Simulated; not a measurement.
# How the atoms sit in SrCd₂P₂

SrCd₂P₂ in the trigonal space group P3̄m1, a = 4.379 Å and c = 7.320 Å. Cell and atoms were relaxed with PBE.

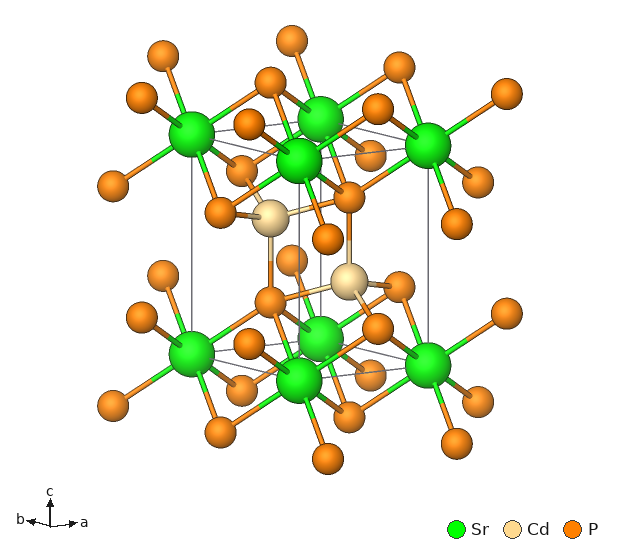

The frame is the conventional cell. Atoms beyond the cell are drawn where they complete the neighbours of those inside.

**By how many P atoms is Sr surrounded, and in which shape?** Six P, at the corners of an octahedron, 3.13 Å away.

**How many P atoms surround each Cd, and how are they arranged?** Four P, at the corners of a tetrahedron, three at 2.66 Å and one at 2.80 Å.

Whether SrCd₂P₂ takes this structure at room conditions isn't tested here.

The run (cell relaxation, PBE, SrCd2P2, 5 atoms, k-mesh 7×7×4, cutoff 420 eV) took 8.8 s on 1 thread of AMD EPYC 9R45 (Zen 5), shared host.
